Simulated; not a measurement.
**O on a TiAl(101) slab cut from the P4/mmm phase: an adsorbate moved over the surface**

How does the energy of O on a TiAl(101) slab cut from the P4/mmm phase (12 atoms of substrate and one adsorbate in a 2 × 1 cell) change over two coordinates at once? A grid of runs gives the map.

Program: an electronic-structure code. Level of theory: DFT PBE, scalar-relativistic, plane waves, PAW. These are calculated values, not measurements.

4 further runs of the same task are left out: 4 set aside as unsound or not needed. Runs told in other sessions of the task aren't counted.

## Step 1: The system as given

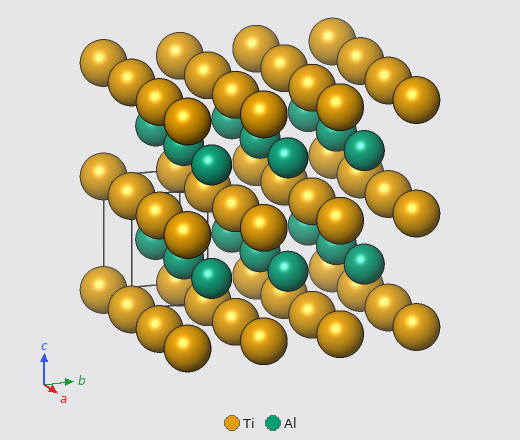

The starting structure, seen slightly off an axis (titanium amber, aluminium teal). 3×3×2 cells are drawn. Atoms on the faces are drawn again on the opposite ones.

Coordinates:

```xyz
2
Lattice="2.8219 0.0000 0.0000 0.0000 2.8219 0.0000 0.0000 0.0000 4.0767" Properties=species:S:1:pos:R:3 pbc="T T T"
Ti    0.0000    0.0000    0.0000
Al    1.4109    1.4109    2.0383
```

This cell was relaxed beforehand with the same method: volume 16.23 Å³/atom, gap on the mesh none (metal).

## Step 2: Plan of the scan

Atoms count from 1 in the order of the input.

O is moved over the surface cell; relaxed at each place: the height of the adsorbate's atoms; substrate rigid; the origin of the map has the adsorbate above Al11.

- position of O13 along the first surface vector, from above Al11: 6 values from 0.000 to 0.833, periodic
- position of O13 along the second surface vector, from above Al11: 6 values from 0.000 to 0.833, periodic

Relaxed at each point: the height of the adsorbate's atoms; substrate rigid. Points are written as (first, second).

The two vectors of the plane (Å): (2.822, 0.000, 0.000); (0.000, 4.958, 0.000).

Of the runs on the grid, 6 are shown in the steps below; the others differ only in the two coordinates.

## Step 3: The run at (0/6, 0/6) of the map's two axes

Contents of input.yaml:

```yaml
crystal:
  lattice:
    - [5.6437148484, 0.0, 0.0]
    - [0.0, 4.9580382204, 0.0]
    - [0.0, 0.0, 20.1871504474]
  atoms:
    - { symbol: Ti, position: [0.0, 0.32392942, 0.1981458458] }
    - { symbol: Ti, position: [0.5, 0.32392942, 0.1981458458] }
    - { symbol: Al, position: [0.25, 0.82392942, 0.1981458458] }
    - { symbol: Al, position: [0.75, 0.82392942, 0.1981458458] }
    - { symbol: Ti, position: [0.0, 0.6376472306, 0.3123548628] }
    - { symbol: Ti, position: [0.5, 0.6376472306, 0.3123548628] }
    - { symbol: Al, position: [0.25, 0.140167878, 0.3113266804] }
    - { symbol: Al, position: [0.75, 0.140167878, 0.3113266804] }
    - { symbol: Ti, position: [0.0, 0.9594831303, 0.4225709853] }
    - { symbol: Ti, position: [0.5, 0.9594831303, 0.4225709853] }
    - { symbol: Al, position: [0.25, 0.4565330473, 0.4303306933] }
    - { symbol: Al, position: [0.75, 0.4565330473, 0.4303306933] }
    - { symbol: O, position: [0.25, 0.4565330473, 0.5234592408] }
basis:
  ecutwfc: 420
kpoints:
  mp_grid: { grid: [5, 6, 1] }
hamiltonian:
  xc: pbe
  pseudopotentials: { kind: paw, paw: { folder: soft_1 } }
scf:
  occupations: { method: gaussian, width: 0.1 }
output:
  forces: true
  eigenvalues: true
relax:
  adjacent_minimum: "off"
  f_tol: 0.025
  max_steps: 16
  constraints:
    - { sites: [0, 1, 2, 3, 4, 5, 6, 7, 8, 9, 10, 11] }
    - { sites: [12], fix: xy }
efield:
  axis: 3
  dipole_correction: true
  ramp_width: 0.04
```

Started as:

```sh
$ dft run input.yaml --threads 4 --pin off --max-ram 12288MiB --backend cpu --events-out ev --progress --plain --runs-dir out
```

Standard output:

```text
Warning: RAYON_NUM_THREADS=4 ignored (pool sized by the plan → 4); use --threads N
Engine: dft, x86_64-unknown-linux-gnu
Pseudopotentials: kind: paw
Pseudopotential: Ti, paw, valence charge 12, recommended cutoff 420 eV (normal), <dir>
Pseudopotential: Al, paw, valence charge 3, recommended cutoff 420 eV (normal), <dir>
Pseudopotential: O, paw, valence charge 6, recommended cutoff 420 eV (normal), <dir>
Functional definition: PBE
  parameter kappa = 0.804
  parameter beta = 0.06672455060314922
  exchange = pbe_x(kappa = kappa, mu = beta*pi^2/3)
  correlation = pbe_c(beta = beta)
Crystal: 13 atoms, lattice volume = 564.872 Å³
Basis set: ecut = 420 eV, 11073 PW (Γ), exchange–correlation on 80×72×270 points (8 copies of the dense FFT grid, shifted against one another)
Bands: 61, of which v1, the nominal top of the filled ones, is band 48 counted from 1 (47 counted from 0)
Symmetry: 2 space group operations
Space group: Pm (ITA 6), of the structure as read, at distance tolerance 8.3e-5 Å
k-points: 12 of 30 (time reversal used)
Non-local potential: Ti, projectors of the file, l = 0: 3, l = 1: 2, l = 2: 3, l = 3: 1
Non-local potential: Al, projectors of the file, l = 0: 2, l = 1: 2, l = 2: 1
Non-local potential: O, projectors of the file, l = 0: 2, l = 1: 2, l = 2: 1
PAW form: soft (Blöchl's): semilocal exchange-correlation on the pseudo side does not see the compensation charge
PAW one-centre angular grid: Ti, 590 points (default); XC on 64 Gauss nodes
PAW one-centre angular grid: Al, 110 points (default); XC on 64 Gauss nodes
PAW one-centre angular grid: O, 110 points (default); XC on 64 Gauss nodes
Initial density: superposition of atomic densities (neutral atoms: chi_scale 0, normalization atom)
Initial wavefunctions: pseudopotential atomic-orbital guess
Functional: x = pbe(κ = 0.804, μ = 0.2195149727645171), c = pbe(β = 0.06672455060314922)
SCF iter   1: F=—  HF=-18794.760004 eV  |F-HF|=—  |Δ(HF+E_count)|=         —  Δρ=5.32e-2  dr2=5.40e1  ethr=3.10e-3  p=0.000 e·Å  D=7.01e-7 V/Å  ΔV_dip=-0.00 eV  dr2_dipole=5.51e0  V_vac-E_F(+/−)=7.75/7.75 eV  ⟨swp⟩=8.9  Hψ=3824  notcnv=0
efield: sawtooth ramp at fractional position 0.8408 (placed from the atoms, in the widest stretch of the axis that holds none; the zero of the levels goes with the place), width 0.0400; the density the first Hamiltonian is built on has a dipole p = 0.000 e·Å; the dipole correction subtracts the counter field D = 7.01e-7 V/Å, which shifts the + side's vacuum level by -0.00 eV against the − side's; the planar-averaged density in the ramp window peaks in size at 8.6e-7 e/Å³
preconditioner: auto → LDOS  [metal: Δε(μ)=0.017 eV  Ē_g=3.962 eV  σ=0.100 eV  W_gap=0.09  n_scr=84 (ndim 8)  ℏωp=10.6 eV  f_vac=0.517  D(μ)=9.91/eV (n_scr^D=58)  β→1.0]
SCF iter   2: F=—  HF=-18791.890138 eV  |F-HF|=—  |Δ(HF+E_count)|=    2.87e0  Δρ=9.43e-2  dr2=1.29e2  ethr=3.10e-3  p=-0.474 e·Å  D=-1.52e-1 V/Å  ΔV_dip=3.07 eV  dr2_dipole=3.74e1  V_vac-E_F(+/−)=6.72/3.65 eV  ⟨swp⟩=4.8  Hψ=2024  notcnv=0  defer=62  recentre
SCF iter   3: F=—  HF=-18788.782703 eV  |F-HF|=—  |Δ(HF+E_count)|=    3.11e0  Δρ=2.58e-2  dr2=1.11e1  ethr=3.10e-3  p=-0.164 e·Å  D=-5.24e-2 V/Å  ΔV_dip=1.06 eV  dr2_dipole=1.48e0  V_vac-E_F(+/−)=6.97/5.91 eV  ⟨swp⟩=4.2  Hψ=1858  notcnv=0  defer=42
SCF iter   4: F=—  HF=-18787.735906 eV  |F-HF|=—  |Δ(HF+E_count)|=    1.05e0  Δρ=6.88e-3  dr2=4.35e-1  ethr=3.10e-3  p=-0.323 e·Å  D=-1.03e-1 V/Å  ΔV_dip=2.09 eV  dr2_dipole=4.44e-2  V_vac-E_F(+/−)=6.49/4.40 eV  ⟨swp⟩=2.8  Hψ=1174  notcnv=0  defer=47
SCF iter   5: F=—  HF=-18787.694995 eV  |F-HF|=—  |Δ(HF+E_count)|=   4.09e-2  Δρ=2.22e-3  dr2=4.50e-2  ethr=4.53e-4  p=-0.342 e·Å  D=-1.10e-1 V/Å  ΔV_dip=2.21 eV  dr2_dipole=3.02e-3  V_vac-E_F(+/−)=6.53/4.32 eV  ⟨swp⟩=2.2  Hψ=1132  notcnv=0  defer=50
SCF iter   6: F=—  HF=-18787.701796 eV  |F-HF|=—  |Δ(HF+E_count)|=   6.80e-3  Δρ=9.40e-4  dr2=9.11e-3  ethr=4.69e-5  p=-0.362 e·Å  D=-1.16e-1 V/Å  ΔV_dip=2.34 eV  dr2_dipole=4.49e-4  V_vac-E_F(+/−)=6.59/4.25 eV  ⟨swp⟩=2.0  Hψ=983  notcnv=0  defer=50
SCF iter   7: F=—  HF=-18787.701821 eV  |F-HF|=—  |Δ(HF+E_count)|=   2.50e-5  Δρ=4.74e-4  dr2=2.46e-3  ethr=9.49e-6  p=-0.366 e·Å  D=-1.17e-1 V/Å  ΔV_dip=2.37 eV  dr2_dipole=4.64e-4  V_vac-E_F(+/−)=6.59/4.22 eV  ⟨swp⟩=2.2  Hψ=1006  notcnv=0  defer=50
SCF iter   8: F=—  HF=-18787.702048 eV  |F-HF|=—  |Δ(HF+E_count)|=   2.27e-4  Δρ=3.05e-4  dr2=1.46e-3  ethr=2.56e-6  p=-0.367 e·Å  D=-1.18e-1 V/Å  ΔV_dip=2.37 eV  dr2_dipole=4.63e-4  V_vac-E_F(+/−)=6.59/4.22 eV  ⟨swp⟩=1.8  Hψ=834  notcnv=0  defer=50
SCF iter   9: F=—  HF=-18787.702157 eV  |F-HF|=—  |Δ(HF+E_count)|=   1.10e-4  Δρ=1.27e-4  dr2=1.68e-4  ethr=1.52e-6  p=-0.366 e·Å  D=-1.17e-1 V/Å  ΔV_dip=2.37 eV  dr2_dipole=2.14e-5  V_vac-E_F(+/−)=6.58/4.21 eV  ⟨swp⟩=1.2  Hψ=685  notcnv=0  defer=50
SCF iter  10: F=—  HF=-18787.702188 eV  |F-HF|=—  |Δ(HF+E_count)|=   3.12e-5  Δρ=5.08e-5  dr2=2.57e-5  ethr=1.75e-7  p=-0.366 e·Å  D=-1.17e-1 V/Å  ΔV_dip=2.37 eV  dr2_dipole=3.01e-6  V_vac-E_F(+/−)=6.58/4.22 eV  ⟨swp⟩=2.1  Hψ=977  notcnv=0  defer=50
SCF iter  11: F=-18787.702197 eV  HF=-18787.702193 eV  |F-HF|=3.80e-6  |Δ(HF+E_count)|=   4.45e-6  Δρ=1.69e-5  dr2=1.23e-6  ethr=1.63e-8  p=-0.366 e·Å  D=-1.17e-1 V/Å  ΔV_dip=2.37 eV  dr2_dipole=1.38e-7  V_vac-E_F(+/−)=6.58/4.22 eV  ⟨swp⟩=18.4  Hψ=3671  notcnv=0
SCF 1 converged in 11 iterations: F = -18787.702197 eV  dr2 = 1.23e-6
relax step   1: F+E_penalty+E_count = -18787.70219658 eV  Δ(F+E_penalty+E_count) = +0.000e0 eV  max|allowed force component| = 3.398e0 eV/Å  Δτ_max = 0.0000 Å  (11 SCF iters, dr2 threshold 1.56e-5 eV, accepted)
[... 11 lines left out ...]
relax step   2: F+E_penalty+E_count = -18787.99657641 eV  Δ(F+E_penalty+E_count) = -2.944e-1 eV  max|allowed force component| = 2.107e0 eV/Å  Δτ_max = 0.1043 Å  (5 SCF iters, dr2 threshold 1.00e-4 eV, accepted)
[... 9 lines left out ...]
relax step   3: F+E_penalty+E_count = -18788.07239407 eV  Δ(F+E_penalty+E_count) = -7.582e-2 eV  max|allowed force component| = 1.485e0 eV/Å  Δτ_max = 0.1407 Å  (5 SCF iters, dr2 threshold 1.00e-4 eV, accepted)
[... 7 lines left out ...]
relax step   4: F+E_penalty+E_count = -18788.10512003 eV  Δ(F+E_penalty+E_count) = -3.273e-2 eV  max|allowed force component| = 5.862e-2 eV/Å  Δτ_max = 0.0480 Å  (4 SCF iters, dr2 threshold 1.00e-4 eV, accepted)
[... 7 lines left out ...]
relax step   5: F+E_penalty+E_count = -18788.10512300 eV  Δ(F+E_penalty+E_count) = -2.968e-6 eV  max|allowed force component| = 5.824e-2 eV/Å  Δτ_max = 0.0000 Å  (3 SCF iters, accepted)
[... 7 lines left out ...]
relax step   6: F+E_penalty+E_count = -18788.10518269 eV  Δ(F+E_penalty+E_count) = -5.968e-5 eV  max|allowed force component| = 2.832e-3 eV/Å  Δτ_max = 0.0020 Å  (4 SCF iters, accepted)
SCF converged after 4 iterations
Free energy (F): -18788.105183 eV
Harris-Foulkes:  -18788.105183 eV  (|F-HF|=2.79e-8)
Internal energy: -18788.030054 eV  (E = F + TS)
E sigma→0 (E₀):  -18788.067619 eV
Entropy (-TS):   -0.075128 eV (-5.779 meV/atom)
Fermi energy:    0.548251 eV
Dipole field:    D = -0.100207 V/Å  (p = -0.312815 e·Å, saw-weighted, corrected)
Work function:   Φ+ = 6.2415 eV   Φ− = 4.2186 eV
Levels:          The Fermi level and band energies are counted from a zero that moves with the ramp; work functions are not
--- Per-component energies (eV) ---
  E_band       = -1962.466942
  E_kinetic    = 1982.370231
  E_local      = -48503.729125  (includes V_loc(G=0)·N_el)
  E_nonlocal   = 482.520621
  E_hartree    = 23160.870337
  E_xc         = -988.564211
  E_vxc        = -1130.510578  (∫ρ·V_xc dr)
  E_paw        = -9233.390073  (= ΣΔE_a)
  E_vpaw       = -1107.769007  (= ΣTr[D̂ρ^β])
  E_aug_tail   = 0.000245  (compensation charges beyond the density's cutoff)
  E_efield     = 0.015673  (sawtooth field / dipole correction)
  E_vefield    = -7.095097  (∫n·V_field dr)
  E_ewald      = 14311.876248
  E_smearing   = -0.075128  (= −TS)
  E_closure    = 0.000000  (closes the sum)
  Σ components = -18788.105183   (vs F -18788.105183, Δ=0.00e0)
--- Forces (eV/Å), atoms counted from 1 ---
  atom   1  Ti    -0.05951397     0.00619647     0.28019981
  atom   2  Ti     0.05951397     0.00619647     0.28019981
  atom   3  Al     0.00000000     0.03752148    -0.28168114
  atom   4  Al     0.00000000     0.00891458    -0.33906310
  atom   5  Ti     0.13240170    -0.09335876     0.22464153
  atom   6  Ti    -0.13240170    -0.09335876     0.22464153
  atom   7  Al     0.00000000    -0.06679597     0.07709532
  atom   8  Al     0.00000000     0.00739978     0.01686312
  atom   9  Ti    -0.61535454     0.01797562     0.35592652
  atom  10  Ti     0.61535454     0.01797562     0.35592652
  atom  11  Al     0.00000000     0.22816083    -1.05919922
  atom  12  Al     0.00000000    -0.05207569    -0.13271860
  atom  13  O      0.00000000    -0.02475855    -0.00283206
  max |Σ_I F_I| component: 6.87e-6 eV/Å
--- Band table (eV; the first three rows and the last of 12) ---
  k-point 0: bands = ["-56.3430", "-56.3198", "-56.2861", "-56.2635", "-55.9050", "-55.8474", "-32.7953", "-32.7641", "-32.7274", "-32.7041", "-32.6852", "-32.6570", "-32.6532", "-32.6026", "-32.5918", "-32.5376", "-32.3536", "-32.3175", "-32.2613", "-32.2409", "-32.1964", "-32.0702", "-32.0212", "-31.8882", "-16.2005", "-7.8451", "-6.2426", "-4.6323", "-3.7111", "-3.4366", "-2.8401", "-2.4521", "-2.0385", "-1.9471", "-1.7513", "-1.6656", "-1.6083", "-1.4458", "-1.1959", "-1.0749", "-1.0139", "-0.7436", "-0.4569", "-0.3336", "-0.2143", "0.0212", "0.1941", "0.3143", "0.5797", "0.7136", "1.2077", "1.3774", "1.4302", "1.5762", "1.8137", "2.1115", "2.2379", "2.2771", "2.3933", "2.5253", "2.5564"]
[... 3 lines left out ...]
--- Relaxed structure (6 steps of the walk, 6 accepted, 0 SCFs on fresh bases) ---
  F+E_penalty+E_count = -18788.10518269 eV   max|allowed force component| = 2.832e-3 eV/Å
  atoms:
    - { symbol: Ti, position: [0.0, 0.32392941999999997, 0.19814584579999997] }
    - { symbol: Ti, position: [0.49999999999999994, 0.32392941999999997, 0.19814584579999997] }
    - { symbol: Al, position: [0.24999999999999997, 0.8239294199999999, 0.19814584579999997] }
    - { symbol: Al, position: [0.7499999999999999, 0.8239294199999999, 0.19814584579999997] }
    - { symbol: Ti, position: [0.0, 0.6376472305999998, 0.31235486279999997] }
    - { symbol: Ti, position: [0.49999999999999994, 0.6376472305999998, 0.31235486279999997] }
    - { symbol: Al, position: [0.24999999999999997, 0.140167878, 0.3113266804] }
    - { symbol: Al, position: [0.7499999999999999, 0.140167878, 0.3113266804] }
    - { symbol: Ti, position: [0.0, 0.9594831302999999, 0.4225709852999999] }
    - { symbol: Ti, position: [0.49999999999999994, 0.9594831302999999, 0.4225709852999999] }
    - { symbol: Al, position: [0.24999999999999997, 0.45653304729999994, 0.4303306932999999] }
    - { symbol: Al, position: [0.7499999999999999, 0.45653304729999994, 0.4303306932999999] }
    - { symbol: O, position: [0.24999999999999997, 0.45653304729999994, 0.513603631769665] }
```

Run time: 46 s. Hardware: 4 threads of Intel Xeon 6975P-C (Granite Rapids), shared host; peak memory 1.2 GiB.

Step by step:

```
step  E - E(step 1) (eV/cell)  largest force component (eV/Å)
   1                   0.0000                          3.3978
   2                  -0.2944                          2.1075
   3                  -0.3702                          1.4850
   4                  -0.4029                          0.0586
   5                  -0.4029                          0.0582
   6                  -0.4030                          0.0028
```

Step 1 is the start.

The cell repeats along c, and a dipole correction in the vacuum removes the field between the copies.

Atoms 1, 2, 3, 4, 5, 6, 7, 8, 9, 10, 11, 12 (counted from 1; the input counts from 0) are held at their places.

This gives work function 6.24 eV (top face), 4.22 eV (bottom face); dipole along +c -0.313 e·Å per cell.

## Step 4: The run at (0/6, 2/6) of the map's two axes

Changes to input.yaml since step 3:

```diff
@@ -18,3 +18,3 @@
     - { symbol: Al, position: [0.75, 0.4565330473, 0.4303306933] }
-    - { symbol: O, position: [0.25, 0.4565330473, 0.5234592408] }
+    - { symbol: O, position: [0.25, 0.7898663806, 0.4898261303] }
 basis:
```

Started as:

```sh
$ dft run input.yaml --threads 4 --pin off --max-ram 12288MiB --backend cpu --events-out ev --progress --plain --runs-dir out
```

Standard output:

```text
[... 76 lines left out ...]
SCF 5 converged in 3 iterations: F = -18791.748613 eV  dr2 = 1.55e-8
relax step   5: F+E_penalty+E_count = -18791.74861344 eV  Δ(F+E_penalty+E_count) = -3.298e-7 eV  max|allowed force component| = 1.924e-3 eV/Å  Δτ_max = 0.0000 Å  (3 SCF iters, accepted)
SCF converged after 3 iterations
Free energy (F): -18791.748613 eV
Harris-Foulkes:  -18791.748613 eV  (|F-HF|=2.35e-8)
Internal energy: -18791.677061 eV  (E = F + TS)
E sigma→0 (E₀):  -18791.712837 eV
Entropy (-TS):   -0.071552 eV (-5.504 meV/atom)
Fermi energy:    1.111468 eV
Dipole field:    D = -0.022655 V/Å  (p = -0.070723 e·Å, saw-weighted, corrected)
Work function:   Φ+ = 4.6347 eV   Φ− = 4.1774 eV
Levels:          The Fermi level and band energies are counted from a zero that moves with the ramp; work functions are not
--- Per-component energies (eV) ---
  E_band       = -1931.463732
  E_kinetic    = 1985.524442
  E_local      = -50372.811139  (includes V_loc(G=0)·N_el)
  E_nonlocal   = 480.445802
  E_hartree    = 24108.488824
  E_xc         = -990.467971
  E_vxc        = -1133.265566  (∫ρ·V_xc dr)
  E_paw        = -9233.275495  (= ΣΔE_a)
  E_vpaw       = -1107.357984  (= ΣTr[D̂ρ^β])
  E_aug_tail   = 0.000283  (compensation charges beyond the density's cutoff)
  E_efield     = 0.000801  (sawtooth field / dipole correction)
  E_vefield    = -0.978929  (∫n·V_field dr)
  E_ewald      = 15230.417391
  E_smearing   = -0.071552  (= −TS)
  E_closure    = -0.000000  (closes the sum)
  Σ components = -18791.748613   (vs F -18791.748613, Δ=0.00e0)
--- Forces (eV/Å), atoms counted from 1 ---
  atom   1  Ti    -0.01408489    -0.06361532     0.24236477
  atom   2  Ti     0.01408489    -0.06361532     0.24236477
  atom   3  Al     0.00000000     0.06025930    -0.26440589
  atom   4  Al     0.00000000     0.03427714    -0.27422887
  atom   5  Ti    -0.11396240    -0.15020998    -0.24869132
  atom   6  Ti     0.11396240    -0.15020998    -0.24869132
  atom   7  Al     0.00000000     0.01604229    -0.04241749
  atom   8  Al     0.00000000     0.11924305    -0.17957578
  atom   9  Ti     0.61189869     0.03146601     0.56918444
  atom  10  Ti    -0.61189869     0.03146601     0.56918444
  atom  11  Al     0.00000000     0.31916067    -0.11745905
  atom  12  Al     0.00000000    -0.26779136    -0.24575813
  atom  13  O      0.00000000     0.08351211    -0.00192389
  max |Σ_I F_I| component: 5.33e-5 eV/Å
--- Band table (eV; the first three rows and the last of 12) ---
  k-point 0: bands = ["-55.8419", "-55.7825", "-55.7814", "-55.7262", "-55.3362", "-55.2786", "-32.4261", "-32.2286", "-32.2019", "-32.1823", "-32.1732", "-32.1227", "-32.1171", "-32.0632", "-32.0487", "-31.9948", "-31.7948", "-31.7915", "-31.7323", "-31.6798", "-31.6656", "-31.5094", "-31.4630", "-31.3198", "-17.9581", "-7.2883", "-5.8009", "-4.8262", "-4.1501", "-3.8025", "-3.5962", "-3.0772", "-2.6757", "-2.0812", "-1.2995", "-1.1441", "-1.0803", "-0.9675", "-0.9530", "-0.5865", "-0.5068", "-0.3862", "-0.0053", "0.2538", "0.4196", "0.5868", "0.7931", "0.9293", "1.1472", "1.2335", "1.5411", "2.0100", "2.1470", "2.3404", "2.5935", "2.7608", "2.8305", "2.9250", "3.1069", "3.1231", "3.2001"]
[... 3 lines left out ...]
--- Relaxed structure (5 steps of the walk, 5 accepted, 0 SCFs on fresh bases) ---
  F+E_penalty+E_count = -18791.74861344 eV   max|allowed force component| = 1.924e-3 eV/Å
  atoms:
    - { symbol: Ti, position: [0.0, 0.32392941999999997, 0.19814584579999997] }
    - { symbol: Ti, position: [0.49999999999999994, 0.32392941999999997, 0.19814584579999997] }
    - { symbol: Al, position: [0.24999999999999997, 0.8239294199999999, 0.19814584579999997] }
    - { symbol: Al, position: [0.7499999999999999, 0.8239294199999999, 0.19814584579999997] }
    - { symbol: Ti, position: [0.0, 0.6376472305999998, 0.31235486279999997] }
    - { symbol: Ti, position: [0.49999999999999994, 0.6376472305999998, 0.31235486279999997] }
    - { symbol: Al, position: [0.24999999999999997, 0.140167878, 0.3113266804] }
    - { symbol: Al, position: [0.7499999999999999, 0.140167878, 0.3113266804] }
    - { symbol: Ti, position: [0.0, 0.9594831302999999, 0.4225709852999999] }
    - { symbol: Ti, position: [0.49999999999999994, 0.9594831302999999, 0.4225709852999999] }
    - { symbol: Al, position: [0.24999999999999997, 0.45653304729999994, 0.4303306932999999] }
    - { symbol: Al, position: [0.7499999999999999, 0.45653304729999994, 0.4303306932999999] }
    - { symbol: O, position: [0.24999999999999997, 0.7898663805999999, 0.4743597666208124] }
```

Wall time 40 s (4 threads of Intel Xeon 6975P-C (Granite Rapids), shared host); peak memory 1.3 GiB.

Over 5 steps the energy fell by 0.538 eV, and no atom moved more than 0.31 Å.

From the log: work function 4.63 eV (top face), 4.18 eV (bottom face); dipole along +c -0.071 e·Å per cell.

(Continued in part 2 of 4.)
